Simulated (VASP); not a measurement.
# Band structure of Al₂O₃, by element

Corundum (Al₂O₃) in the trigonal space group R3̄c, a = 4.734 Å and c = 12.903 Å. An LDA calculation by VASP (6 × 6 × 6 k-points). The size of the dots shows how much of each state lies on each element, as shares of the weight projected on atoms.

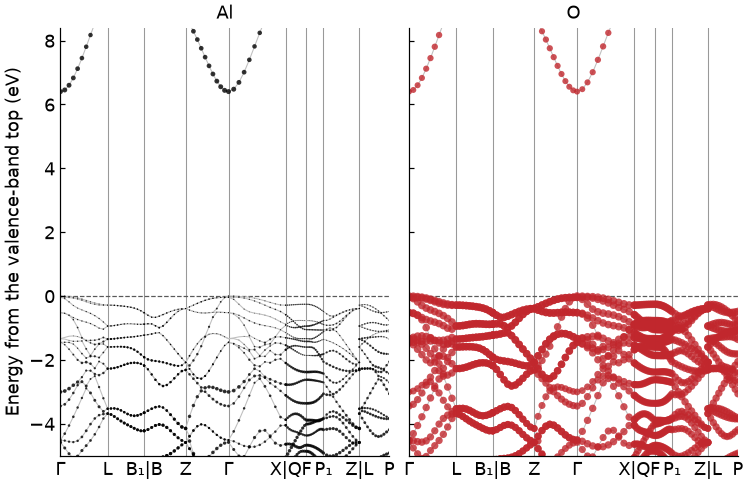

At the valence-band top, at Γ, 96 % of the weight lies on O and 4 % on Al. At the conduction-band bottom, at Γ, 59 % of the weight lies on O and 41 % on Al. Both band edges lie at Γ on this path. The gap is 6.40 eV and direct on this path, to within 0.01 eV. LDA as a rule gives too small a gap, so the measured one is probably larger.

Measured cost: 27 s on 8 MPI ranks of Intel Xeon 6975P-C (Granite Rapids), shared host (VASP, SCF and bands, LDA, Al2O3, 10 atoms, k-mesh 6×6×6, cutoff 520 eV).
